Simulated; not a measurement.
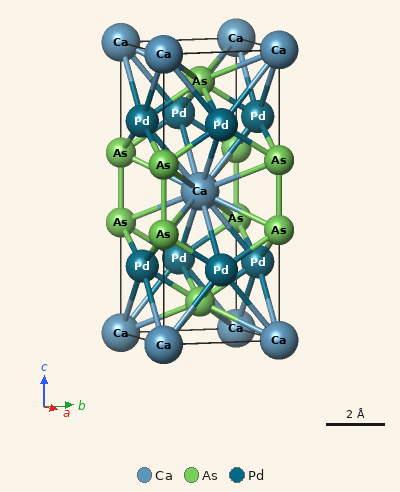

Fig. 1: The input geometry (ball-and-stick view of the cell 2 times as large as that of the calculation, set on its symmetry axes, seen slightly off an axis). An atom can appear more than once, as a periodic image.

**Geometry relaxation, with input and output: CaPd2As2 (part 1 of 2)**

The run: geometry relaxation of CaPd2As2 (I4/mmm, 5 atoms in the cell). Method and program: DFT PBEsol, scalar-relativistic, plane waves, PAW, no spin polarisation.

The structure derives from a Materials Project entry. It belongs to a series of runs on one base structure; here: the database's cell, atoms relaxed.

### Input file
```yaml
crystal:
  lattice:
    - [-2.1548951894, 2.1548951894, 5.1133625126]
    - [2.1548951894, -2.1548951894, 5.1133625126]
    - [2.1548951894, 2.1548951894, -5.1133625126]
  atoms:
    - { symbol: Ca, position: [0.0, 0.0, 0.0] }
    - { symbol: As, position: [0.37974732, 0.37974732, 0.0] }
    - { symbol: As, position: [0.62025268, 0.62025268, 0.0] }
    - { symbol: Pd, position: [0.75, 0.25, 0.5] }
    - { symbol: Pd, position: [0.25, 0.75, 0.5] }
basis:
  ecutwfc: 420
kpoints:
  mp_grid: { grid: [12, 12, 12] }
hamiltonian:
  xc: pbesol
scf:
  occupations: { method: gaussian, width: 0.1 }
output:
  forces: true
  stress: true
  eigenvalues: true
relax:
  adjacent_minimum: "off"
  f_tol: 0.01
  max_steps: 40
```

Run on 2 threads of Arm Neoverse V2, 24 GiB of memory available, shared host.

Launch command:
```bash
dft run input.yaml --threads 2 --pin off --max-ram 5120MiB --backend cpu --events-out ev --progress --plain --runs-dir out
```

### Log
```
Warning: output.stress: scf.convergence.dr2_threshold = 1e-7 eV (the SCF's general default) is looser than the 5e-10 eV advised for a printed stress (1e-10 eV for each atom of the cell: 5). What an SCF threshold leaves in a stress goes as its square root, and in the free energy as the threshold itself, and one threshold admits the most on a small cell: of the crystals measured, under no hybrid functional and no lock of the moments, on runs that ended without the residual-converged pass, on stresses that held no estimate of that error, the worst erred by over 100 MPa in a component at 1e-7 eV an atom and by under 5 at 1e-10. Every solve of this run answers to scf.convergence.dr2_threshold, and the tensor of one is reported: a single SCF on the reported geometry and on this run's grids (its basis.xc_grid and basis.ecutrho_ratio typed), with scf.convergence.dr2_threshold at 5e-10 eV or tighter, prints it and tightens no other solve. Else set scf.convergence.dr2_threshold to 5e-10 eV or tighter. The threshold is an SCF's pass mark: one that does not reach it within its budget of iterations ends unconverged, or closes short of it on a stop that the run arms, and scf.convergence.dr2_threshold's page says what that costs each kind of run
Engine: dft, aarch64-unknown-linux-gnu
Pseudopotentials: kind: paw
Pseudopotential: Ca, paw, valence charge 10, recommended cutoff 420 eV (normal), Ca.paw
Pseudopotential: As, paw, valence charge 15, recommended cutoff 420 eV (normal), As.paw
Pseudopotential: Pd, paw, valence charge 18, recommended cutoff 420 eV (normal), Pd.paw
Functional definition: PBEsol
  exchange = pbesol_x
  correlation = pbesol_c
Crystal: 5 atoms, lattice volume = 94.977 Å³
Basis set: ecut = 420 eV, 1857 PW (Γ), exchange–correlation on 80×80×80 points (8 copies of the dense FFT grid, shifted against one another)
Bands: 46, of which v1, the nominal top of the filled ones, is band 38 counted from 1 (37 counted from 0)
Symmetry: 16 space group operations
Space group: I4/mmm (ITA 139), of the structure as read, at distance tolerance 4.6e-5 Å
k-points: 163 of 1728
Non-local potential: Ca, projectors of the file, l = 0: 3, l = 1: 2, l = 2: 2
Non-local potential: As, projectors of the file, l = 0: 2, l = 1: 2, l = 2: 3, l = 3: 1
Non-local potential: Pd, projectors of the file, l = 0: 2, l = 1: 2, l = 2: 2, l = 3: 1
PAW form: soft (Blöchl's): semilocal exchange-correlation on the pseudo side does not see the compensation charge
PAW frozen core: Ca, regenerated for the run's functional, and the local potential with it (the file was generated under x = pbe(κ = 0.804, μ = 0.2195149727645171), c = pbe(β = 0.06672455060314922))
PAW frozen core: As, regenerated for the run's functional, and the local potential with it (the file was generated under x = pbe(κ = 0.804, μ = 0.2195149727645171), c = pbe(β = 0.06672455060314922))
PAW frozen core: Pd, regenerated for the run's functional, and the local potential with it (the file was generated under x = pbe(κ = 0.804, μ = 0.2195149727645171), c = pbe(β = 0.06672455060314922))
PAW one-centre angular grid: Ca, 110 points (default); XC on 64 Gauss nodes
PAW one-centre angular grid: As, 590 points (default); XC on 64 Gauss nodes
PAW one-centre angular grid: Pd, 590 points (default); XC on 64 Gauss nodes
Initial density: superposition of atomic densities (neutral atoms: chi_scale 0, normalization atom), corrected by the library's trained network
Initial wavefunctions: pseudopotential atomic-orbital guess
Functional: x = pbesol(κ = 0.804, μ = 0.12345679012345678), c = pbesol(β = 0.046)
SCF iter   1: F=—  HF=-25236.895357 eV  |F-HF|=—  |Δ(HF+E_count)|=         —  Δρ=5.94e-3  dr2=3.33e-2  ethr=1.77e-3  ⟨swp⟩=7.0  Hψ=30060  notcnv=0  defer=29
preconditioner: auto → Kerker (q_TF=auto, 2.629 Å⁻¹)  [metal: Δε(μ)=0.008 eV  Ē_g=10.294 eV  σ=0.100 eV  W_gap=0.04  n_scr=32 (ndim 8)  ℏωp=23.5 eV  f_vac=0.000  D(μ)=1.78/eV (n_scr^D=10)]
SCF iter   2: F=—  HF=-25236.888511 eV  |F-HF|=—  |Δ(HF+E_count)|=   6.85e-3  Δρ=2.39e-3  dr2=6.30e-3  ethr=4.38e-5  ⟨swp⟩=2.7  Hψ=13970  notcnv=0  defer=59
SCF iter   3: F=—  HF=-25236.887288 eV  |F-HF|=—  |Δ(HF+E_count)|=   1.22e-3  Δρ=6.61e-4  dr2=5.38e-4  ethr=8.29e-6  ⟨swp⟩=2.0  Hψ=9099  notcnv=0  defer=59
SCF iter   4: F=—  HF=-25236.887219 eV  |F-HF|=—  |Δ(HF+E_count)|=   6.86e-5  Δρ=2.39e-4  dr2=1.11e-4  ethr=7.08e-7  ⟨swp⟩=3.0  Hψ=13555  notcnv=0  defer=59
SCF iter   5: F=—  HF=-25236.887196 eV  |F-HF|=—  |Δ(HF+E_count)|=   2.32e-5  Δρ=9.81e-5  dr2=1.99e-5  ethr=1.47e-7  ⟨swp⟩=2.0  Hψ=11696  notcnv=0  defer=59
SCF iter   6: F=-25236.887192 eV  HF=-25236.887194 eV  |F-HF|=1.79e-6  |Δ(HF+E_count)|=   2.64e-6  Δρ=3.41e-5  dr2=2.09e-6  ethr=3.29e-9  ⟨swp⟩=7.1  Hψ=33231  notcnv=0
SCF 1 converged in 6 iterations: F = -25236.887192 eV  dr2 = 2.09e-6
  greatest PAW one-centre occupation: 0.999 electrons in one spin orbital (limit 2), on the As atom at site 2 (counted from 0), in its partial waves of l = 2
relax step   1: F+E_penalty+E_count = -25236.88719173 eV  Δ(F+E_penalty+E_count) = +0.000e0 eV  max|allowed force component| = 2.608e-1 eV/Å  Δτ_max = 0.0000 Å  (6 SCF iters, dr2 threshold 2.50e-6 eV, accepted)
Initial density: handed on by an earlier stage of this run
Initial wavefunctions: those handed on with the density
iter 1 solved again at ethr=3.53e-7 eV; its pass at ethr=3.10e-3 eV (dr2=2.69e-4 eV) is discarded
SCF iter   1: F=—  HF=-25236.891209 eV  |F-HF|=—  |Δ(HF+E_count)|=         —  Δρ=7.88e-4  dr2=3.01e-4  ethr=3.53e-7  ⟨swp⟩=2.0  Hψ=22391  notcnv=0  defer=423
preconditioner: auto → Kerker (q_TF=auto, 2.629 Å⁻¹)  [metal: Δε(μ)=0.016 eV  Ē_g=10.325 eV  σ=0.100 eV  W_gap=0.09  n_scr=32 (ndim 8)  ℏωp=23.5 eV  f_vac=0.000  D(μ)=1.71/eV (n_scr^D=10)]
SCF iter   2: F=—  HF=-25236.891178 eV  |F-HF|=—  |Δ(HF+E_count)|=   3.09e-5  Δρ=4.05e-4  dr2=6.35e-5  ethr=3.53e-7  ⟨swp⟩=1.7  Hψ=7475  notcnv=0  defer=423
iter 3 did not close the SCF: its close was put off for the readings that it lacked (scf_convergence_deferred on its scf_iter line)
SCF iter   3: F=-25236.891174 eV  HF=-25236.891175 eV  |F-HF|=9.91e-7  |Δ(HF+E_count)|=   3.25e-6  Δρ=6.35e-5  dr2=2.51e-6  ethr=8.35e-8  ⟨swp⟩=2.0  Hψ=8235  notcnv=0  defer=423
iter 4 did not close the SCF: its close was put off for the readings that it lacked (scf_convergence_deferred on its scf_iter line)
SCF iter   4: F=-25236.891175 eV  HF=-25236.891175 eV  |F-HF|=1.97e-7  |Δ(HF+E_count)|=   6.41e-8  Δρ=1.24e-5  dr2=2.44e-7  ethr=3.31e-9  ⟨swp⟩=2.0  Hψ=11775  notcnv=0  defer=423
iter 5 did not close the SCF: its close was put off for the readings that it lacked (scf_convergence_deferred on its scf_iter line)
SCF iter   5: F=-25236.891175 eV  HF=-25236.891175 eV  |F-HF|=4.38e-8  |Δ(HF+E_count)|=   6.32e-8  Δρ=6.98e-6  dr2=8.26e-8  ethr=3.22e-10  ⟨swp⟩=2.0  Hψ=11569  notcnv=0  defer=423
SCF iter   6: F=-25236.891175 eV  HF=-25236.891175 eV  |F-HF|=8.42e-9  |Δ(HF+E_count)|=   1.57e-8  Δρ=2.48e-6  dr2=1.57e-8  ethr=1.09e-10  ⟨swp⟩=5.8  Hψ=23001  notcnv=0
SCF 2 converged in 6 iterations: F = -25236.891175 eV  dr2 = 1.57e-8
relax step   2: F+E_penalty+E_count = -25236.89117465 eV  Δ(F+E_penalty+E_count) = -3.983e-3 eV  max|allowed force component| = 7.531e-2 eV/Å  Δτ_max = 0.0119 Å  (6 SCF iters, dr2 threshold 4.25e-6 eV, accepted)
SCF iter   1: F=—  HF=-25236.891560 eV  |F-HF|=—  |Δ(HF+E_count)|=         —  Δρ=3.30e-4  dr2=5.17e-5  ethr=6.90e-7  ⟨swp⟩=2.7  Hψ=14103  notcnv=0  defer=350
preconditioner: auto → Kerker (q_TF=auto, 2.629 Å⁻¹)  [metal: Δε(μ)=0.024 eV  Ē_g=10.329 eV  σ=0.100 eV  W_gap=0.13  n_scr=32 (ndim 8)  ℏωp=23.5 eV  f_vac=0.000  D(μ)=1.70/eV (n_scr^D=10)]
SCF iter   2: F=—  HF=-25236.891553 eV  |F-HF|=—  |Δ(HF+E_count)|=   7.37e-6  Δρ=1.70e-4  dr2=1.09e-5  ethr=6.81e-8  ⟨swp⟩=1.0  Hψ=8802  notcnv=0  defer=349
iter 3 did not close the SCF: its close was put off for the readings that it lacked (scf_convergence_deferred on its scf_iter line)
SCF iter   3: F=-25236.891552 eV  HF=-25236.891552 eV  |F-HF|=9.31e-8  |Δ(HF+E_count)|=   6.79e-7  Δρ=2.52e-5  dr2=3.34e-7  ethr=1.43e-8  ⟨swp⟩=2.0  Hψ=8357  notcnv=0  defer=349
iter 4 did not close the SCF: its close was put off for the readings that it lacked (scf_convergence_deferred on its scf_iter line)
SCF iter   4: F=-25236.891552 eV  HF=-25236.891552 eV  |F-HF|=1.22e-8  |Δ(HF+E_count)|=   1.99e-9  Δρ=4.32e-6  dr2=2.13e-8  ethr=4.40e-10  ⟨swp⟩=2.0  Hψ=11727  notcnv=0  defer=349
iter 5 did not close the SCF: its close was put off for the readings that it lacked (scf_convergence_deferred on its scf_iter line)
SCF iter   5: F=-25236.891552 eV  HF=-25236.891552 eV  |F-HF|=5.27e-9  |Δ(HF+E_count)|=   3.03e-9  Δρ=1.86e-6  dr2=5.53e-9  ethr=2.80e-11  ⟨swp⟩=2.0  Hψ=11472  notcnv=0  defer=349
SCF iter   6: F=-25236.891552 eV  HF=-25236.891552 eV  |F-HF|=5.38e-10  |Δ(HF+E_count)|=   2.26e-9  Δρ=9.00e-7  dr2=1.38e-9  ethr=7.27e-12  ⟨swp⟩=5.4  Hψ=23548  notcnv=0
SCF 3 converged in 6 iterations: F = -25236.891552 eV  dr2 = 1.38e-9
relax step   3: F+E_penalty+E_count = -25236.89155231 eV  Δ(F+E_penalty+E_count) = -3.777e-4 eV  max|allowed force component| = 1.032e-3 eV/Å  Δτ_max = 0.0050 Å  (6 SCF iters, dr2 threshold 3.55e-7 eV, accepted)
iter 1 solved again at ethr=1.83e-12 eV; its pass at ethr=3.10e-3 eV (dr2=1.39e-9 eV) is discarded
SCF iter   1: F=—  HF=-25236.891554 eV  |F-HF|=—  |Δ(HF+E_count)|=         —  Δρ=9.02e-7  dr2=1.39e-9  ethr=1.83e-12  ⟨swp⟩=1.0  Hψ=18912  notcnv=0
preconditioner: auto → Kerker (q_TF=auto, 2.629 Å⁻¹)  [metal: Δε(μ)=0.024 eV  Ē_g=10.330 eV  σ=0.100 eV  W_gap=0.13  n_scr=32 (ndim 8)  ℏωp=23.5 eV  f_vac=0.000  D(μ)=1.69/eV (n_scr^D=10)]
iter 2 did not close the SCF: its close was put off for the readings that it lacked (scf_convergence_deferred on its scf_iter line)
SCF iter   2: F=-25236.891552 eV  HF=-25236.891552 eV  |F-HF|=3.02e-10  |Δ(HF+E_count)|=   1.77e-6  Δρ=6.30e-7  dr2=8.00e-10  ethr=1.83e-12  ⟨swp⟩=2.0  Hψ=8974  notcnv=0
iter 3 did not close the SCF: its close was put off for the readings that it lacked (scf_convergence_deferred on its scf_iter line)
SCF iter   3: F=-25236.891552 eV  HF=-25236.891552 eV  |F-HF|=7.28e-11  |Δ(HF+E_count)|=  7.64e-11  Δρ=1.92e-7  dr2=1.02e-10  ethr=1.05e-12  ⟨swp⟩=2.1  Hψ=9152  notcnv=0
iter 4 did not close the SCF: its close was put off for the readings that it lacked (scf_convergence_deferred on its scf_iter line)
SCF iter   4: F=-25236.891552 eV  HF=-25236.891552 eV  |F-HF|=1.09e-11  |Δ(HF+E_count)|=  2.18e-11  Δρ=9.18e-8  dr2=9.91e-12  ethr=1.00e-12  ⟨swp⟩=1.0  Hψ=7075  notcnv=0
iter 5 did not close the SCF: its close was put off for the readings that it lacked (scf_convergence_deferred on its scf_iter line)
SCF iter   5: F=-25236.891552 eV  HF=-25236.891552 eV  |F-HF|=0.00e0  |Δ(HF+E_count)|=  7.28e-12  Δρ=2.48e-8  dr2=6.11e-13  ethr=1.00e-12  ⟨swp⟩=1.0  Hψ=7075  notcnv=0
SCF iter   6: F=-25236.891552 eV  HF=-25236.891552 eV  |F-HF|=0.00e0  |Δ(HF+E_count)|=    0.00e0  Δρ=7.98e-9  dr2=1.11e-13  ethr=1.00e-12  ⟨swp⟩=1.0  Hψ=15225  notcnv=0
SCF 4 converged in 6 iterations: F = -25236.891552 eV  dr2 = 1.11e-13
relax step   4: F+E_penalty+E_count = -25236.89155231 eV  Δ(F+E_penalty+E_count) = -3.638e-10 eV  max|allowed force component| = 1.027e-3 eV/Å  Δτ_max = 0.0000 Å  (6 SCF iters, accepted)
```

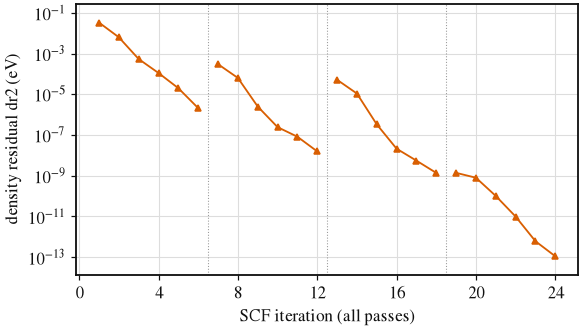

Fig. 2: Convergence of the self-consistent field: density residual dr2 against the SCF iteration. The dotted lines part the SCF passes of the relaxation: geometry steps, rejected trials and re-solves on a re-selected basis. The passes take 6, 6, 6 and 6 iterations.

Cost: the PBEsol relaxation behind this (5 atoms in its input) needed 64 s of wall time on 2 threads of Arm Neoverse V2. The machine was shared with other jobs. The program was a development build.
